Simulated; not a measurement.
**Si2O2 (charge +1): single-point calculation**

- system: Si2O2, charge +1, multiplicity 2
- method: UKS PBE0-D4/def2-SVP

The geometry comes from this level: PBE0-D4/def2-TZVP.

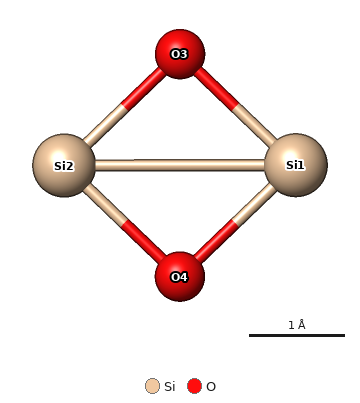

The input geometry (ball-and-stick view, seen on its broad side; atoms are numbered from 1 in the order of the input).

## Input
```yaml
crystal:
  periodic: [false, false, false]
  atoms:
    - {symbol: Si, position_ang: [1.173285, 0.162932, 0.292886]}
    - {symbol: Si, position_ang: [-1.173206, -0.163003, -0.293136]}
    - {symbol: O, position_ang: [0.075144, -1.123649, 0.324395]}
    - {symbol: O, position_ang: [-0.075222, 1.123730, -0.324145]}
basis:
  gaussian: {orbitals: def2-SVP}
total_charge: 1
magnetization: {spin_polarized: true, initial_magnetization: 1}
hamiltonian: {xc: pbe0, dispersion: d4}
output: {orbitals: {seedname: orbitals}}
```

Run on 4 threads of Arm Neoverse V1, 23 GiB of memory available, shared host.

Launch command:
```bash
dft run in.yaml --threads 4 --pin off --events-out ev --progress --plain --max-ram 3916MiB
```

## The program's output
```
Functional definition: PBE0
  name "PBE0"
  cite "Adamo & Barone, J. Chem. Phys. 110, 6158 (1999) doi:10.1063/1.478522"
  cite "Perdew, Burke & Ernzerhof, Phys. Rev. Lett. 77, 3865 (1996) doi:10.1103/PhysRevLett.77.3865"
  parent pbe
  parameter a = 0.25
  parameter kappa = 0.804
  parameter beta = 0.06672455060314922
  exchange = (1 - a)*pbe_x(kappa = kappa, mu = beta*pi^2/3) + a*exact_x
  correlation = pbe_c(beta = beta)
584 factors; integrals over basis functions are off by at most 5.9e-4 eV
mean field evaluation 1: about -19801.6658 eV, gradient 7.4e1 eV
mean field evaluation 2: about -19682.3665 eV, gradient 1.5e2 eV
mean field evaluation 4: about -19822.6848 eV, gradient 2.2e0 eV
mean field evaluation 8: about -19822.7310 eV, gradient 1.4e-1 eV
mean field evaluation 16: about -19822.7312 eV, gradient 2.7e-4 eV
mean field -19822.73115576 eV, -728.4719336444 hartree, gradient 2.9e-5 eV, S^2 0.758344; 0 other end points of the search recorded, 0 dependent functions left out
reference -19822.73117875 eV, -728.4719344893 hartree; 22, 21 occupied and 42, 43 virtual orbitals, 584 factors
Total energy: -19822.82644453 eV, -728.4754354422 hartree
```

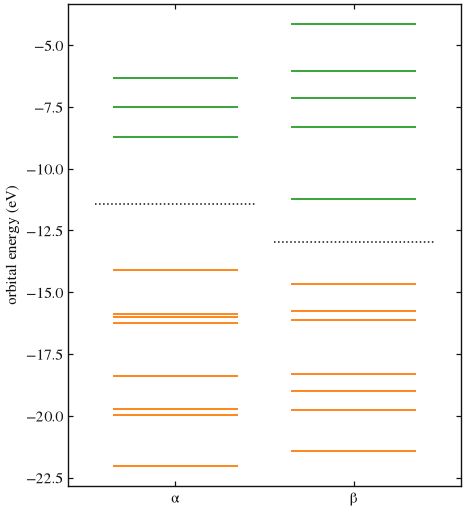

Orbital energies near the frontier for α and β spins; the dotted line parts filled from empty levels, and levels within 0.02 eV of each other stand side by side. α: highest filled −14.11 eV, lowest empty −8.72 eV, 5.39 eV apart; β: highest filled −14.66 eV, lowest empty −11.25 eV, 3.41 eV apart.

## Key numbers

```json
{"quantity": "outcome", "value": "converged"}
{"quantity": "total energy", "value": "−19822.8264 eV"}
{"quantity": "mean-field energy", "value": "−19822.7312 eV"}
{"quantity": "dispersion energy", "value": "−0.0953 eV"}
{"quantity": "⟨S²⟩", "value": "0.758"}
{"quantity": "SCF solution under orbital rotations", "value": "stable"}
{"quantity": "HOMO (either spin)", "value": "−14.11 eV"}
{"quantity": "LUMO (either spin)", "value": "−11.25 eV"}
{"quantity": "wall time", "value": "0.8 s (CPU time 2.8 s)"}
{"quantity": "peak memory", "value": "0.15 GiB"}
```
